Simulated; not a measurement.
## GaN (F-43m): phonons and vibrational spectra

Task: relax GaN (F-43m), then find its harmonic phonons.

Main program and level: unnamed code; DFT LDA, scalar-relativistic, plane waves, PAW; PAW set soft_1.

## Step 1: Starting point

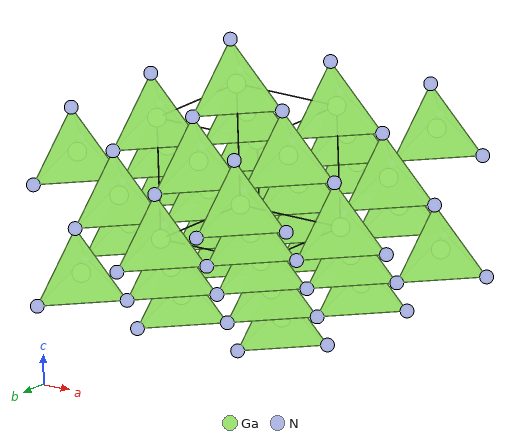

Start, viewed from a free direction; gallium green, nitrogen light blue. 2×2×1 cells are drawn. This picture shows the conventional cell, with its axes. Some periodic images of atoms are drawn too.

## Step 2: Bringing the structure to rest

Harmonic phonons are second derivatives at a point where the forces vanish, and they are wanted at zero stress, so atoms and cell are relaxed first.

Contents of input.yaml:

```yaml
crystal:
  lattice:
    - [0.0, 2.2535006075, 2.2535006075]
    - [2.2535006075, 0.0, 2.2535006075]
    - [2.2535006075, 2.2535006075, 0.0]
  atoms:
    - { symbol: Ga, position: [0.0, 0.0, 0.0] }
    - { symbol: "N", position: [0.75, 0.75, 0.75] }
kpoints:
  mp_grid: { grid: [10, 10, 10] }
hamiltonian:
  xc: lda
  pseudopotentials: { kind: paw, paw: { folder: soft_1 }, xc_functional: pbe }
scf:
  occupations: { method: gaussian, width: 0.02 }
output:
  forces: true
  stress: true
  eigenvalues: true
relax:
  adjacent_minimum: "off"
  f_tol: 0.005
  max_steps: 80
  cell: { stress_tol: 0.05 }
```

Run with:

```
> dft run input.yaml --threads 4 --pin off --max-ram 10240MiB --backend cpu --events-out ev --progress --plain --runs-dir out
```

Numbers of over 12 decimals in the logs are rounded to 6 here.

What it wrote:

```text
Engine: dft, x86_64-unknown-linux-gnu
Pseudopotentials: kind: paw
Pseudopotential: Ga, paw, valence charge 13, recommended cutoff 420 eV (normal), soft_1/Ga.paw
Pseudopotential: N, paw, valence charge 5, recommended cutoff 420 eV (normal), soft_1/N.paw
Functional definition: SPW92
  exchange = slater_x
  correlation = pw_c
Crystal: 2 atoms, lattice volume = 22.888 Å³
Basis set: ecut = 420 eV, 459 PW (Γ)
Bands: 13, of which v1, the nominal top of the filled ones, is band 9 counted from 1 (8 counted from 0)
Symmetry: 24 space group operations
Space group: F-43m (ITA 216), of the structure as read, at distance tolerance 2.8e-5 Å
k-points: 47 of 1000 (time reversal used)
Non-local potential: Ga, projectors of the file, l = 0: 2, l = 1: 2, l = 2: 3, l = 3: 1
Non-local potential: N, projectors of the file, l = 0: 2, l = 1: 2, l = 2: 1
PAW form: soft (Blöchl's): semilocal exchange-correlation on the pseudo side does not see the compensation charge
PAW frozen core: Ga, regenerated for the run's functional, and the local potential with it (the file was generated under x = pbe(κ = 0.804, μ = 0.219515), c = pbe(β = 0.066725))
PAW frozen core: N, regenerated for the run's functional, and the local potential with it (the file was generated under x = pbe(κ = 0.804, μ = 0.219515), c = pbe(β = 0.066725))
PAW one-centre angular grid: Ga, 590 points (default); XC on 64 Gauss nodes
PAW one-centre angular grid: N, 110 points (default); XC on 64 Gauss nodes
Initial density: superposition of atomic densities (chi_scale 0.1, normalization cell, long waves kept (reshape's long-wave potential 0.00 eV rms))
Initial wavefunctions: pseudopotential atomic-orbital guess
Functional: x = slater, c = lda
SCF iter   1: F=—  HF=-4082.668756 eV  |F-HF|=—  |Δ(HF+E_count)|=         —  Δρ=1.02e-1  dr2=2.07e0  ethr=3.10e-3  ⟨swp⟩=4.9  Hψ=3144  notcnv=0
preconditioner: auto → none  [insulator: Δε(μ)=2.583 eV  Ē_g=19.053 eV  σ=0.020 eV  W_gap=1.00  n_scr=8 (ndim 8)  ℏωp=32.9 eV  f_vac=0.000  D(μ)=0.00/eV (n_scr^D=0)  ε∞_Penn≈4.0]
SCF iter   2: F=—  HF=-4082.150930 eV  |F-HF|=—  |Δ(HF+E_count)|=   5.18e-1  Δρ=3.89e-2  dr2=2.87e-1  ethr=3.10e-3  ⟨swp⟩=2.6  Hψ=1415  notcnv=0
SCF iter   3: F=—  HF=-4082.079226 eV  |F-HF|=—  |Δ(HF+E_count)|=   7.17e-2  Δρ=1.14e-2  dr2=1.20e-2  ethr=1.60e-3  ⟨swp⟩=3.0  Hψ=1169  notcnv=0
SCF iter   4: F=—  HF=-4082.071532 eV  |F-HF|=—  |Δ(HF+E_count)|=   7.69e-3  Δρ=1.81e-3  dr2=3.06e-4  ethr=6.66e-5  ⟨swp⟩=2.0  Hψ=1273  notcnv=0
SCF iter   5: F=—  HF=-4082.071384 eV  |F-HF|=—  |Δ(HF+E_count)|=   1.48e-4  Δρ=2.82e-4  dr2=6.52e-6  ethr=1.70e-6  ⟨swp⟩=2.0  Hψ=1216  notcnv=0
SCF iter   6: F=—  HF=-4082.071387 eV  |F-HF|=—  |Δ(HF+E_count)|=   2.35e-6  Δρ=1.71e-5  dr2=3.31e-8  ethr=5.56e-10  ⟨swp⟩=3.6  Hψ=3110  notcnv=0
SCF iter   7: F=-4082.071387 eV  HF=-4082.071387 eV  |F-HF|=2.27e-12  |Δ(HF+E_count)|=   4.46e-9  Δρ=1.07e-6  dr2=1.08e-10  ethr=1.84e-10  ⟨swp⟩=1.6  Hψ=2021  notcnv=0
SCF 1 converged in 7 iterations: F = -4082.071387 eV  dr2 = 1.08e-10
  greatest PAW one-centre occupation: 0.996 electrons in one spin orbital (limit 2), on the Ga atom at site 0 (counted from 0), in its partial waves of l = 2
relax step   1: F+E_penalty+E_count = -4082.07138677 eV  Δ(F+E_penalty+E_count) = +0.000e0 eV  max|allowed force component| = 1.850e-17 eV/Å  Δτ_max = 0.0000 Å  P = -6.500 GPa  Ω = 22.888 Å³  (7 SCF iters, dr2 threshold 1.00e-7 eV, accepted)
Crystal: 2 atoms, lattice volume = 22.421 Å³
Basis set: ecut = 420 eV, 411 PW (Γ)
Initial density: handed on by an earlier stage of this run
Initial wavefunctions: those handed on with the density
iter 1 solved again at ethr=2.24e-5 eV; its pass at ethr=3.10e-3 eV (dr2=4.03e-3 eV) is discarded
SCF iter   1: F=—  HF=-4082.087158 eV  |F-HF|=—  |Δ(HF+E_count)|=         —  Δρ=4.12e-3  dr2=4.09e-3  ethr=2.24e-5  ⟨swp⟩=1.0  Hψ=3928  notcnv=0
preconditioner: auto → none  [insulator: Δε(μ)=1.904 eV  Ē_g=18.830 eV  σ=0.020 eV  W_gap=1.00  n_scr=8 (ndim 8)  ℏωp=33.3 eV  f_vac=0.000  D(μ)=0.00/eV (n_scr^D=0)  ε∞_Penn≈4.1]
SCF iter   2: F=—  HF=-4082.086099 eV  |F-HF|=—  |Δ(HF+E_count)|=   1.06e-3  Δρ=1.34e-3  dr2=4.96e-4  ethr=2.24e-5  ⟨swp⟩=2.7  Hψ=1027  notcnv=0
SCF iter   3: F=—  HF=-4082.085974 eV  |F-HF|=—  |Δ(HF+E_count)|=   1.25e-4  Δρ=3.72e-4  dr2=1.44e-5  ethr=2.75e-6  ⟨swp⟩=2.6  Hψ=979  notcnv=0
SCF iter   4: F=—  HF=-4082.085965 eV  |F-HF|=—  |Δ(HF+E_count)|=   9.08e-6  Δρ=1.07e-4  dr2=1.07e-6  ethr=8.00e-8  ⟨swp⟩=2.1  Hψ=958  notcnv=0
iter 5 did not close the SCF: its close was put off for the readings that it lacked (scf_convergence_deferred on its scf_iter line)
SCF iter   5: F=-4082.085965 eV  HF=-4082.085965 eV  |F-HF|=4.39e-9  |Δ(HF+E_count)|=   9.98e-8  Δρ=1.09e-5  dr2=9.02e-9  ethr=5.94e-9  ⟨swp⟩=2.1  Hψ=1030  notcnv=0
SCF iter   6: F=-4082.085965 eV  HF=-4082.085965 eV  |F-HF|=1.27e-11  |Δ(HF+E_count)|=   6.30e-9  Δρ=8.24e-7  dr2=8.10e-11  ethr=5.01e-11  ⟨swp⟩=1.0  Hψ=1934  notcnv=0
SCF 2 converged in 6 iterations: F = -4082.085965 eV  dr2 = 8.10e-11
relax step   2: F+E_penalty+E_count = -4082.08596511 eV  Δ(F+E_penalty+E_count) = -1.458e-2 eV  max|allowed force component| = 2.718e-17 eV/Å  Δτ_max = 0.0000 Å  P = -2.697 GPa  Ω = 22.421 Å³  energy of the carried Pulay correction = +1.081e-3 eV  (6 SCF iters, dr2 threshold 2.00e-7 eV, accepted)
Crystal: 2 atoms, lattice volume = 22.102 Å³
iter 1 solved again at ethr=1.11e-5 eV; its pass at ethr=3.10e-3 eV (dr2=2.00e-3 eV) is discarded
SCF iter   1: F=—  HF=-4082.089883 eV  |F-HF|=—  |Δ(HF+E_count)|=         —  Δρ=2.94e-3  dr2=2.04e-3  ethr=1.11e-5  ⟨swp⟩=1.4  Hψ=3579  notcnv=0
preconditioner: auto → none  [insulator: Δε(μ)=1.988 eV  Ē_g=18.939 eV  σ=0.020 eV  W_gap=1.00  n_scr=8 (ndim 8)  ℏωp=33.5 eV  f_vac=0.000  D(μ)=0.00/eV (n_scr^D=0)  ε∞_Penn≈4.1]
SCF iter   2: F=—  HF=-4082.089352 eV  |F-HF|=—  |Δ(HF+E_count)|=   5.31e-4  Δρ=9.57e-4  dr2=2.48e-4  ethr=1.11e-5  ⟨swp⟩=2.6  Hψ=1011  notcnv=0
SCF iter   3: F=—  HF=-4082.089290 eV  |F-HF|=—  |Δ(HF+E_count)|=   6.19e-5  Δρ=2.92e-4  dr2=8.82e-6  ethr=1.38e-6  ⟨swp⟩=2.9  Hψ=1004  notcnv=0
SCF iter   4: F=—  HF=-4082.089283 eV  |F-HF|=—  |Δ(HF+E_count)|=   7.27e-6  Δρ=8.23e-5  dr2=6.01e-7  ethr=4.90e-8  ⟨swp⟩=2.2  Hψ=974  notcnv=0
iter 5 did not close the SCF: its close was put off for the readings that it lacked (scf_convergence_deferred on its scf_iter line)
SCF iter   5: F=-4082.089283 eV  HF=-4082.089283 eV  |F-HF|=1.09e-9  |Δ(HF+E_count)|=   8.79e-8  Δρ=6.34e-6  dr2=3.17e-9  ethr=3.34e-9  ⟨swp⟩=2.0  Hψ=858  notcnv=0
SCF iter   6: F=-4082.089283 eV  HF=-4082.089283 eV  |F-HF|=1.12e-10  |Δ(HF+E_count)|=   2.08e-9  Δρ=8.41e-7  dr2=1.03e-10  ethr=1.76e-11  ⟨swp⟩=1.3  Hψ=1863  notcnv=0
SCF 3 converged in 6 iterations: F = -4082.089283 eV  dr2 = 1.03e-10
relax step   3: F+E_penalty+E_count = -4082.08928301 eV  Δ(F+E_penalty+E_count) = -3.318e-3 eV  max|allowed force component| = 2.139e-17 eV/Å  Δτ_max = 0.0000 Å  P = +0.160 GPa  Ω = 22.102 Å³  energy of the carried Pulay correction = +1.833e-3 eV  (6 SCF iters, dr2 threshold 2.00e-7 eV, accepted)
[...]
relax step   4: F+E_penalty+E_count = -4082.08924968 eV  Δ(F+E_penalty+E_count) = +3.333e-5 eV  max|allowed force component| = 1.388e-17 eV/Å  Δτ_max = 0.0000 Å  P = -0.004 GPa  Ω = 22.119 Å³  energy of the carried Pulay correction = +1.791e-3 eV  (6 SCF iters, dr2 threshold 6.44e-8 eV, accepted)
[...]
relax step   5: F+E_penalty+E_count = -4082.08780461 eV  Δ(F+E_penalty+E_count) = +1.445e-3 eV  max|allowed force component| = 2.313e-17 eV/Å  Δτ_max = 0.0000 Å  P = -0.107 GPa  Ω = 22.119 Å³  stress off target by 1.07e-1 GPa  SCF on the basis re-selected at this cell (its energy is not comparable with the rows above)  (6 SCF iters)
[...]
relax step   6: F+E_penalty+E_count = -4082.08783562 eV  Δ(F+E_penalty+E_count) = -3.101e-5 eV  max|allowed force component| = 2.891e-17 eV/Å  Δτ_max = 0.0000 Å  P = -0.001 GPa  Ω = 22.108 Å³  energy of the carried Pulay correction = +2.715e-5 eV  (6 SCF iters, dr2 threshold 2.85e-8 eV, accepted)
iter 1 solved again at ethr=1.17e-8 eV; its pass at ethr=3.10e-3 eV (dr2=2.11e-6 eV) is discarded
SCF iter   1: F=—  HF=-4082.087778 eV  |F-HF|=—  |Δ(HF+E_count)|=         —  Δρ=5.48e-6  dr2=9.95e-10  ethr=1.17e-8  ⟨swp⟩=3.1  Hψ=4978  notcnv=0
preconditioner: auto → none  [insulator: Δε(μ)=1.961 eV  Ē_g=18.927 eV  σ=0.020 eV  W_gap=1.00  n_scr=8 (ndim 8)  ℏωp=33.5 eV  f_vac=0.000  D(μ)=0.00/eV (n_scr^D=0)  ε∞_Penn≈4.1]
SCF iter   2: F=—  HF=-4082.087778 eV  |F-HF|=—  |Δ(HF+E_count)|=  7.26e-10  Δρ=2.80e-6  dr2=2.94e-10  ethr=5.53e-12  ⟨swp⟩=2.0  Hψ=1022  notcnv=0
SCF iter   3: F=—  HF=-4082.087778 eV  |F-HF|=—  |Δ(HF+E_count)|=  1.42e-10  Δρ=6.47e-7  dr2=2.13e-11  ethr=1.64e-12  ⟨swp⟩=2.4  Hψ=1037  notcnv=0
iter 4 did not close the SCF: its close was put off for the readings that it lacked (scf_convergence_deferred on its scf_iter line)
SCF iter   4: F=-4082.087778 eV  HF=-4082.087778 eV  |F-HF|=9.09e-13  |Δ(HF+E_count)|=  2.05e-11  Δρ=1.51e-7  dr2=1.37e-12  ethr=1.00e-12  ⟨swp⟩=2.0  Hψ=830  notcnv=0
iter 5 did not close the SCF: its close was put off for the readings that it lacked (scf_convergence_deferred on its scf_iter line)
SCF iter   5: F=-4082.087778 eV  HF=-4082.087778 eV  |F-HF|=4.55e-13  |Δ(HF+E_count)|=  9.09e-13  Δρ=1.20e-8  dr2=7.93e-15  ethr=1.00e-12  ⟨swp⟩=1.0  Hψ=611  notcnv=0
iter 6 did not close the SCF: its close was put off for the readings that it lacked (scf_convergence_deferred on its scf_iter line)
SCF iter   6: F=-4082.087778 eV  HF=-4082.087778 eV  |F-HF|=4.55e-13  |Δ(HF+E_count)|=  9.09e-13  Δρ=1.66e-9  dr2=2.12e-16  ethr=1.00e-12  ⟨swp⟩=1.0  Hψ=611  notcnv=0
iter 7 did not close the SCF: its close was put off for the readings that it lacked (scf_convergence_deferred on its scf_iter line)
SCF iter   7: F=-4082.087778 eV  HF=-4082.087778 eV  |F-HF|=4.55e-13  |Δ(HF+E_count)|=  4.55e-13  Δρ=2.14e-10  dr2=6.56e-18  ethr=1.00e-12  ⟨swp⟩=1.0  Hψ=611  notcnv=0
SCF iter   8: F=-4082.087778 eV  HF=-4082.087778 eV  |F-HF|=4.55e-13  |Δ(HF+E_count)|=  9.09e-13  Δρ=3.09e-11  dr2=1.32e-19  ethr=1.00e-12  ⟨swp⟩=1.2  Hψ=1463  notcnv=0
SCF 7 converged in 8 iterations: F = -4082.087778 eV  dr2 = 1.32e-19
relax step   7: F+E_penalty+E_count = -4082.08777815 eV  Δ(F+E_penalty+E_count) = +5.747e-5 eV  max|allowed force component| = 5.089e-17 eV/Å  Δτ_max = 0.0000 Å  P = -0.001 GPa  Ω = 22.108 Å³  stress off target by 1.38e-3 GPa  SCF on the basis re-selected at this cell (its energy is not comparable with the rows above)  (8 SCF iters)
basis re-selected at this cell: Δ(F+E_penalty+E_count) = +5.747e-5 eV, ΔP = -0.001 GPa vs the last step (what re-selecting the basis moved, of the pressure what is left beyond the Pulay correction that the steps carried, after the strain that the cell walked since its last selection, with what the two solves' SCF thresholds leave and, on support functions, any second-order correction that the steps lacked; it is no m [...]
SCF converged after 8 iterations
Free energy (F): -4082.087778 eV
Harris-Foulkes:  -4082.087778 eV  (|F-HF|=4.55e-13)
Internal energy: -4082.087778 eV  (E = F + TS)
E sigma→0 (E₀):  -4082.087778 eV
Fermi energy:    10.786263 eV
--- Per-component energies (eV) ---
  E_band       = -4.800310
  E_kinetic    = 241.784932
  E_local      = -1390.188625  (includes V_loc(G=0)·N_el)
  E_nonlocal   = -51.791858
  E_hartree    = 883.352143
  E_xc         = -121.845786
  E_vxc        = -131.438246  (∫ρ·V_xc dr)
  E_paw        = -2039.317283  (= ΣΔE_a)
  E_vpaw       = -439.871437  (= ΣTr[D̂ρ^β])
  E_aug_tail   = 0.000639  (compensation charges beyond the density's cutoff)
  E_ewald      = -1605.890464
  E_core_change = 1.808525  (= ΣΔE_core)
  E_smearing   = -0.000000  (= −TS)
  E_closure    = 0.000000  (closes the sum)
  Σ components = -4082.087778   (vs F -4082.087778, Δ=0.00e0)
--- Forces (eV/Å), atoms counted from 1 ---
  atom   1  Ga    -0.00000000    -0.00000000    -0.00000000
  atom   2  N      0.00000000     0.00000000    -0.00000000
  max |Σ_I F_I| component: 1.27e-16 eV/Å
--- Stress (GPa, compression-positive) ---
       -0.001384       0.000000       0.000000
       -0.000000      -0.001384       0.000000
        0.000000       0.000000      -0.001384
  P = ⅓ Tr σ = -0.0014 GPa (-0.014 kbar)
--- Band table (eV; the first three rows and the last of 47) ---
  k-point 0: bands = [... 5 lower, -3.4683, 9.8055, 9.8055, 9.8055, 11.7668, 20.1474, 20.1474, 20.1474]
  k-point 1: bands = [... 5 lower, -3.4698, 8.7244, 9.6920, 9.6920, 12.5799, 19.6436, 20.3182, 20.3182]
  k-point 2: bands = [... 5 lower, -3.4687, 6.8628, 9.4143, 9.4143, 13.6387, 18.8623, 20.5904, 20.5904]
  k-point 46: bands = [... 5 lower, -1.3030, 3.8369, 6.0209, 6.0263, 15.6019, 18.1657, 20.6834, 20.9635]
--- Relaxed structure (5 steps of the walk, 5 accepted, 2 SCFs on fresh bases) ---
  F+E_penalty+E_count = -4082.08777815 eV   max|allowed force component| = 5.089e-17 eV/Å   (the final SCF, on the basis selected at the relaxed cell)
  cell:  # Å, volume = 22.1077 Å³
    - [0, 2.227603, 2.227603]
    - [2.227603, 0, 2.227603]
    - [2.227603, 2.227603, 0]
  atoms:
    - { symbol: Ga, position: [0, 0, 0] }
    - { symbol: N, position: [0.750000, 0.750000, 0.750000] }
```

Elapsed: 4.6 s, on 4 threads of Intel Xeon Platinum 8488C (Sapphire Rapids), shared host; peak memory 0.45 GiB.

Step by step:

| step | energy less that of the first step (eV) | largest force component (eV/Å) | pressure (GPa) | volume (Å³) |
| --- | --- | --- | --- | --- |
| 1 | 0.0000 | 0.0000 | -6.50 | 22.89 |
| 2 | -0.0146 | 0.0000 | -2.70 | 22.42 |
| 3 | -0.0179 | 0.0000 | 0.16 | 22.10 |
| 4 | -0.0179 | 0.0000 | 0.00 | 22.12 |
| 5* | -0.0164 | 0.0000 | -0.11 | 22.12 |
| 6 | -0.0164 | 0.0000 | 0.00 | 22.11 |
| 7* | -0.0164 | 0.0000 | 0.00 | 22.11 |

Relaxation steps marked * repeat the geometry before them on a plane-wave basis chosen anew for their cell, so energy and pressure can jump there.

Forces are held to the 24 operations that the run works with; a distortion that breaks them can't arise in this run.

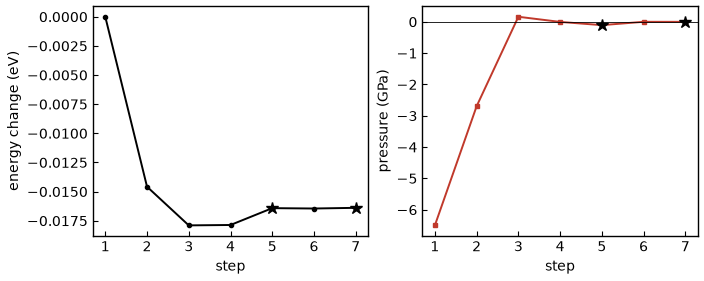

Energy and pressure along the relaxation. Stars mark steps on a basis chosen anew.

| conventional cell, symmetrised | before | after | change |
| --- | --- | --- | --- |
| a (Å) | 4.507 | 4.455 | -1.1 % |
| b (Å) | 4.507 | 4.455 | -1.1 % |
| c (Å) | 4.507 | 4.455 | -1.1 % |
| volume (Å³/atom) | 11.44 | 11.05 | -3.4 % |

The relaxed structure:

```xyz
2
Lattice="0.0000 2.2276 2.2276 2.2276 0.0000 2.2276 2.2276 2.2276 0.0000" Properties=species:S:1:pos:R:3 pbc="T T T"
Ga    0.0000    0.0000    0.0000
N     3.3414    3.3414    3.3414
```

Numbers from this step:

| Quantity | Value |
| --- | --- |
| pressure | -0.001384 GPa |
| gap on the k-mesh | 1.961 eV |
| volume per atom | 11.05 Å³ |
| direct gap on mesh | 1.961 eV |

In this step the volume went from 11.44 to 11.05 Å³/atom.

## Step 3: Relaxing to small forces for the phonons

Phonons need a cell at rest on their own settings, so the relaxation is repeated with tight tolerances on forces and stress on the k mesh and occupations of the first response run.

Contents of input.yaml:

```yaml
crystal:
  lattice:
    - [0.0, 2.2276025128, 2.2276025128]
    - [2.2276025128, 0.0, 2.2276025128]
    - [2.2276025128, 2.2276025128, 0.0]
  atoms:
    - { symbol: Ga, position: [0.0, 0.0, 0.0] }
    - { symbol: "N", position: [0.75, 0.75, 0.75] }
kpoints:
  mp_grid: { grid: [12, 12, 12] }
hamiltonian:
  xc: lda
  pseudopotentials: { kind: paw, paw: { folder: soft_1 }, xc_functional: pbe }
scf:
  occupations: { method: fixed }
output:
  forces: true
  stress: true
  eigenvalues: true
  write_density: true
  write_potential: true
  elf: true
  volumetric_format: npy
relax:
  adjacent_minimum: "off"
  f_tol: 0.001
  max_steps: 60
  cell: { stress_tol: 0.01 }
```

What it wrote:

```text
[...]
Crystal: 2 atoms, lattice volume = 22.108 Å³
Basis set: ecut = 420 eV, 411 PW (Γ)
Bands: 13, of which v1, the nominal top of the filled ones, is band 9 counted from 1 (8 counted from 0)
Symmetry: 24 space group operations
[...]
k-points: 72 of 1728 (time reversal used)
[...]
k-point 71: bands = [... 5 lower, -1.2721, 3.8936, 5.9120, 5.9422, 15.9946, 18.3826, 20.2309, 20.8609]
--- Relaxed structure (1 steps of the walk, 1 accepted, 1 SCFs on fresh bases) ---
[...]
cell:  # Å, volume = 22.1077 Å³
    - [0.0, 2.2276025128, 2.2276025128]
    - [2.2276025128, 0.0, 2.2276025128]
    - [2.2276025128, 2.2276025128, 0.0]
  atoms:
    - { symbol: Ga, position: [0.0, 0.0, 0.0] }
    - { symbol: N, position: [0.750000, 0.750000, 0.750000] }
[key lines of the parts left out:]
SCF converged after 5 iterations
Free energy (F): -4082.087848 eV
Fermi energy:    9.805454 eV
P = ⅓ Tr σ = -0.0007 GPa (-0.007 kbar)
```

It took 1.4 s on 4 threads; peak memory 0.45 GiB.

Little changed from the start: no atom moved by 0.005 Å and no cell edge by 0.1 %.

This step gave:

| Property | Result |
| --- | --- |
| pressure | -7.36e-4 GPa |

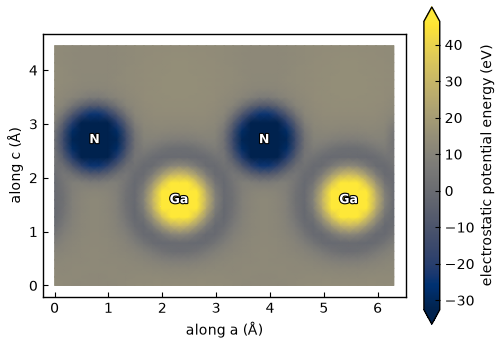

Electrostatic potential energy in the ac plane of a cell with a along [110], b along [-110] and c along [001] of the cube at fractional y = 0.000, with atoms of Ga and N within 0.2 Å of it. With pseudopotentials it is smooth inside the atoms' cores, unlike the true potential. The map starts off the cell's origin, so that atoms lie inside it.

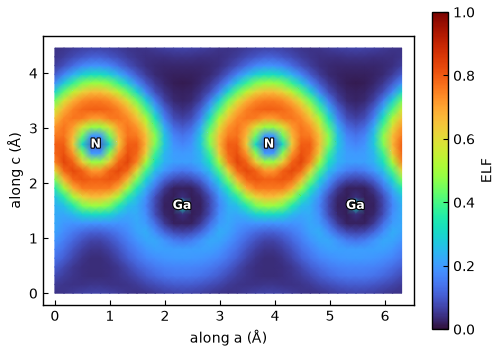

ELF in the ac plane of a cell with a along [110], b along [-110] and c along [001] of the cube at fractional y = 0.000, with atoms of Ga and N within 0.2 Å of it. It is the smooth field of the valence electrons, not physical close to the nuclei. The map starts off the cell's origin, so that atoms lie inside it.

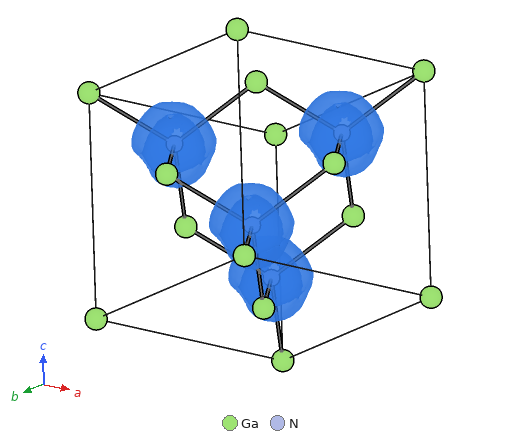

Surface of ELF = 0.76. Bonds to atoms that aren't drawn are left out.

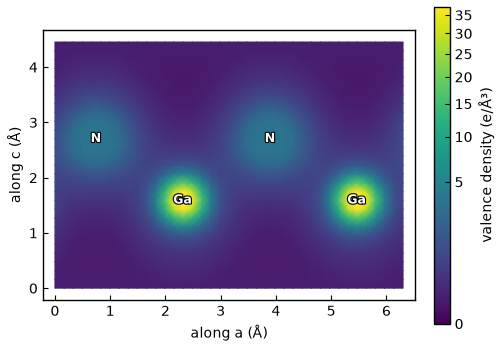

Valence density in the ac plane of a cell with a along [110], b along [-110] and c along [001] of the cube at fractional y = 0.000, with atoms of Ga and N within 0.2 Å of it. It is the smooth field of the valence electrons, not physical close to the nuclei. The map starts off the cell's origin, so that atoms lie inside it. The colour scale is stretched toward low values.

The forces vanish by symmetry and the pressure is -0.001 GPa, within the tolerances set. The cell now holds 11.05 Å³/atom.

(Part 1 of 3 ends here.)

[Logs are printed without paths, hosts, clocks, repeated set-up lines and the standing remarks that a program may print on its own settings, such as how far it seeks lower states.]

[Hosts, paths, dates, database ids (printed as entryN), source tags and the programs' standing remarks are cut or masked in the printed files.]
